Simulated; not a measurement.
**F2GeHO radical: inputs that go wrong**

3 inputs were typed for F2GeHO radical. Each is run as it stands; the log then has to tell whether the result can be used.

Program: an electronic-structure code, Gaussian basis. Level of theory: the settings change from run to run. These are calculated values, not measurements.

## Step 1: The molecule

The structure was relaxed beforehand with PBE0-D4 in a triple-zeta def2 set.

SMILES `[OH][Ge]([F])[F]`, 5 atoms, charge 0, spin multiplicity 2.

Atoms are counted from 1 here; the program's logs count them from 0.

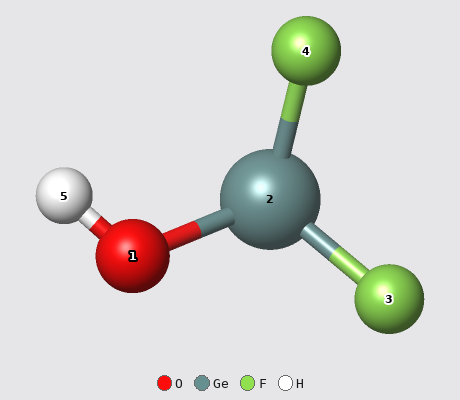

The geometry (oxygen red, germanium teal, fluorine green, hydrogen white); atoms are numbered from 1 in the order of the file.

## Step 2: Attempt 1

The input, in.yaml:

```yaml
crystal:
  periodic: [false, false, false]
  atoms:
    - {symbol: O, position_ang: [0.095778, 1.211080, -0.113341]}
    - {symbol: Ge, position_ang: [-0.125774, -0.418668, 0.522371]}
    - {symbol: F, position_ang: [1.467589, -0.966464, 0.885408]}
    - {symbol: F, position_ang: [-0.706449, -1.437378, -0.756940]}
    - {symbol: Xx, position_ang: [-0.681345, 1.537930, -0.578899]}
basis:
  gaussian: {orbitals: aug-cc-pVTZ, nuclear_model: gaussian}
magnetization: {spin_polarized: true, initial_magnetization: 3}
hamiltonian: {xc: {name: r2SCAN0}}
```

Run with:

```sh
$ dft run in.yaml --threads 4 --pin off --events-out ev --progress --plain --max-ram 10444MiB
```

What it wrote:

```text
Error: YAML parse error: error: line 8 column 16: `Xx` is not an element symbol (H … Og, case-exact)
  --> <input>:8:16
   |
 6 |     - {symbol: F, position_ang: [1.467589, -0.966464, 0.885408]}
 7 |     - {symbol: F, position_ang: [-0.706449, -1.437378, -0.756940]}
 8 |     - {symbol: Xx, position_ang: [-0.681345, 1.537930, -0.578899]}
   |                ^ `Xx` is not an element symbol (H … Og, case-exact)
 9 | basis:
10 |   gaussian: {orbitals: aug-cc-pVTZ, nuclear_model: gaussian}
   |
```

Run time: 0.05 s. Hardware: 4 threads of INTEL XEON PLATINUM 8581C at 2.10GHz, shared host.

What is wrong: The program refused the input. An element symbol is wrong. It also asks for charge 0 and multiplicity 4, another species or state than the molecule above. Fix: correct the symbol, and set charge and spin to those of the species named.

## Step 3: Attempt 2

The input, in.yaml:

```yaml
crystal:
  periodic: [false, false, false]
  atoms:
    - {symbol: O, position_ang: [0.088116, 1.114194, -0.104274]}
    - {symbol: Ge, position_ang: [-0.115712, -0.385175, 0.480581]}
    - {symbol: F, position_ang: [1.350182, -0.889147, 0.814576]}
    - {symbol: F, position_ang: [-0.649933, -1.322388, -0.696385]}
    - {symbol: H, position_ang: [-0.626838, 1.414896, -0.532587]}
basis:
  gaussian: {orbitals: def2-TZVPPP}
magnetization: {spin_polarized: true, initial_magnetization: 1}
hamiltonian: {xc: {name: r2SCANh}, pseudopotentials: {relativity: scalar}}
output: {forces: true}
```

Same command.

What it wrote:

```text
Error: <dir> can't be read: No such file or directory (os error 2)
```

It took 0.05 s on 4 threads of INTEL XEON PLATINUM 8581C at 2.10GHz, shared host.

Diagnosis: The program refused the input before any cycle. It says: «<dir> can't be read: No such file or directory (os error 2)» The program finds no basis under the name given. The cure: name a listed orbital basis. Its coordinates are also moved off the relaxed structure.

## Step 4: Attempt 3

The input, in.yaml:

```yaml
crystal:
  periodic: [false, false, false]
  atoms:
    - {symbol: O, position_ang: [0.250139, 1.111723, -0.132342]}
    - {symbol: Ge, position_ang: [-0.141866, -0.500262, 0.413802]}
    - {symbol: F, position_ang: [1.248403, -0.952286, 1.076238]}
    - {symbol: F, position_ang: [-0.688853, -1.369174, -0.747458]}
    - {symbol: H, position_ang: [-0.687901, 1.551737, -0.514142]}
basis:
  gaussian: {orbitals: aug-cc-pVTZ, fitting: {mean_field: def2-universal-jkfit}}
magnetization: {spin_polarized: true, initial_magnetization: 1}
hamiltonian: {xc: {name: r2SCAN0}, dispersion: d3bj}
scf: {lower_state_search: full}
relax: {f_tol: 0.0001, max_steps: 3}
output: {forces: true}
```

Same command.

What it wrote:

```text
Warning: the engine holds no damping parameters fitted to this dispersion correction and functional, so the run takes those fitted to r2scan0 beside the three-body term, which d3bj leaves out (hamiltonian.dispersion, under Limitations)
Functional definition: r2SCAN0
  name "r2SCAN0"
  cite "Bursch, Neugebauer, Ehlert & Grimme, J. Chem. Phys. 156, 134105 (2022) doi:10.1063/5.0086040"
  cite "Furness, Kaplan, Ning, Perdew & Sun, J. Phys. Chem. Lett. 11, 8208 (2020) doi:10.1021/acs.jpclett.0c02405"
  cite "Furness, Kaplan, Ning, Perdew & Sun, J. Phys. Chem. Lett. 11, 9248 (2020) doi:10.1021/acs.jpclett.0c03077"
  parent r2scan
  parameter a = 0.25
  parameter k0 = 0.174
  parameter k1 = 0.065
  parameter a1 = 4.9479
  exchange = (1 - a)*r2scan_x(k0 = k0, k1 = k1, a1 = a1) + a*exact_x
  correlation = r2scan_c
515 factors; integrals over basis functions are off by at most 9.7e-1 eV
mean field evaluation 1: about -64007.9533 eV, gradient 4.8e1 eV
mean field evaluation 2: about -64007.9531 eV, gradient 4.8e1 eV
mean field evaluation 4: about -64014.5292 eV, gradient 1.1e1 eV
mean field evaluation 8: about -64014.9784 eV, gradient 7.9e-2 eV
mean field evaluation 16: about -64014.9773 eV, gradient 1.4e-4 eV
mean field evaluation 32: about -64014.9772 eV, gradient 1.6e-1 eV
mean field evaluation 64: about -64006.5437 eV, gradient 5.7e1 eV
mean field -64014.97730763 eV, -2352.5070251452 hartree, gradient 5.0e-5 eV, S^2 0.753428; 3 other end points of the search recorded, 0 dependent functions left out
the calculation of the forces begins
reference -64014.97732569 eV, -2352.5070258090 hartree; 30, 29 occupied and 190, 191 virtual orbitals, 515 factors
relax step   1: F+E_penalty+E_count = -64014.99675292 eV  Δ(F+E_penalty+E_count) = +0.000e0 eV  max|allowed force component| = 6.200e0 eV/Å  Δτ_max = 0.0000 Å  (94 SCF iters, accepted)
these checks for a lower state are left out or cut short: starts, cluster_reference, orbital_swaps, neighbouring_geometries, increment
515 factors; integrals over basis functions are off by at most 8.9e-1 eV
mean field -64016.04596892 eV, -2352.5462977233 hartree, gradient 2.6e-5 eV, S^2 0.753856; 0 other end points of the search recorded, 0 dependent functions left out
the calculation of the forces begins
reference -64016.04598629 eV, -2352.5462983619 hartree; 30, 29 occupied and 190, 191 virtual orbitals, 515 factors
relax step   2: F+E_penalty+E_count = -64016.06535025 eV  Δ(F+E_penalty+E_count) = -1.069e0 eV  max|allowed force component| = 2.767e0 eV/Å  Δτ_max = 0.0674 Å  (37 SCF iters, accepted)
these checks for a lower state are left out or cut short: starts, cluster_reference, orbital_swaps, neighbouring_geometries, increment
515 factors; integrals over basis functions are off by at most 9.0e-1 eV
mean field evaluation 96: about -64016.2845 eV, gradient 1.8e-5 eV
mean field -64016.28446361 eV, -2352.5550622415 hartree, gradient 1.9e-5 eV, S^2 0.754462; 0 other end points of the search recorded, 0 dependent functions left out
the calculation of the forces begins
reference -64016.28448068 eV, -2352.5550628690 hartree; 30, 29 occupied and 190, 191 virtual orbitals, 515 factors
relax step   3: F+E_penalty+E_count = -64016.30381300 eV  Δ(F+E_penalty+E_count) = -2.385e-1 eV  max|allowed force component| = 9.159e-1 eV/Å  Δτ_max = 0.0637 Å  (35 SCF iters, accepted)
Error: geometry relaxation did not converge after 3 steps: max|allowed force component| = 9.16e-1 eV/Å (threshold 1.0e-4). Raise `relax.max_steps` over both its present limit and 3, loosen `relax.f_tol`, or start from a geometry closer to equilibrium. Where this run's directory can be resumed (`checkpoint.write`), a resume goes on for up to `relax.max_steps` more
```

Wall time 19 s (4 threads of INTEL XEON PLATINUM 8581C at 2.10GHz, shared host); peak memory 0.61 GiB.

**Diagnosis.** It stopped unconverged. The relaxation is allowed too few steps for its threshold. The start was also shaken off the relaxed geometry, so there is far to go. Its coordinates are also moved off the relaxed structure. To mend it, raise relax.max_steps.

## Step 5: Summary

```csv
attempt,level,ended,cause,time
1,r2SCAN0/aug-cc-pVTZ,refused,an element symbol is wrong,0.05 s
2,r2SCANh/def2-TZVPPP,refused,the program finds no basis under the name given,0.05 s
3,r2SCAN0/aug-cc-pVTZ,not converged,the relaxation is allowed too few steps for its threshold,19 s
```

**Reading.** 2 refused, 1 not converged. A refusal costs next to no computing time.

Hardware for the timed run behind this: 4 threads of Intel Xeon Platinum 8581C. The machine was shared with other jobs. The program was a development build.
